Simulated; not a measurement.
# Hf: Eliashberg function

Hafnium (Hf, space group P6₃/mmc, No. 194), a = 3.204 Å and c = 5.073 Å. Computed with PBE: phonons by linear response on 3 × 3 × 2 wavevectors.

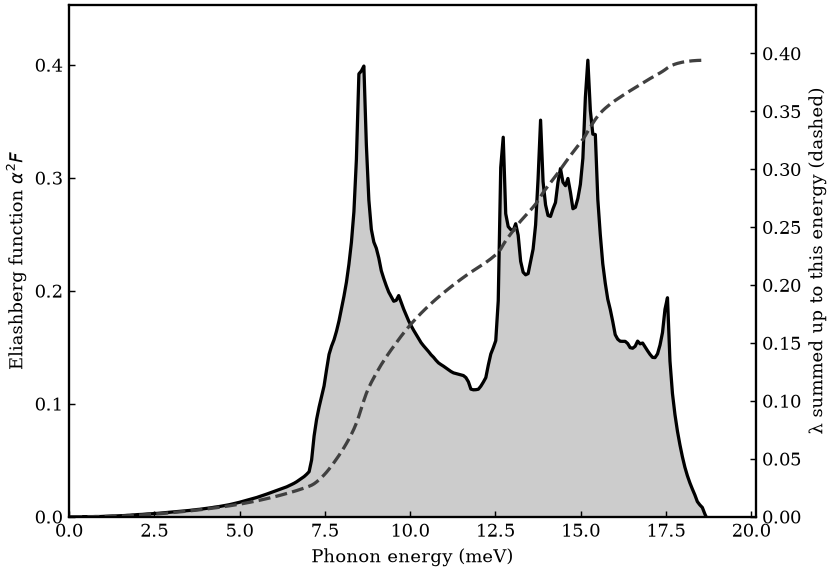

α²F counts the phonons at each energy, weighted by how strongly they scatter electrons at the Fermi level; λ is twice the integral of α²F(ω)/ω. The dashed line ends at λ = 0.39. Phonons under 11.1 meV supply half of it. The logarithmic mean of the phonon energies, weighted by the coupling, is 10.8 meV. With μ* = 0.1 for the Coulomb repulsion the Allen–Dynes formula turns these numbers into a superconducting transition near 0.5 K, an estimate that depends strongly on λ and μ*. The measured transition lies at 0.13 K.

Spin–orbit coupling is left out; with Hf in the crystal it can change these values noticeably.

The run (DFPT phonons and electron-phonon coupling, PBE, Hf, 2 atoms, k-mesh 15×15×8, cutoff 680.3 eV, q-mesh 3×3×2) took 3.9 min on 16 threads of Arm Neoverse V1, shared host.
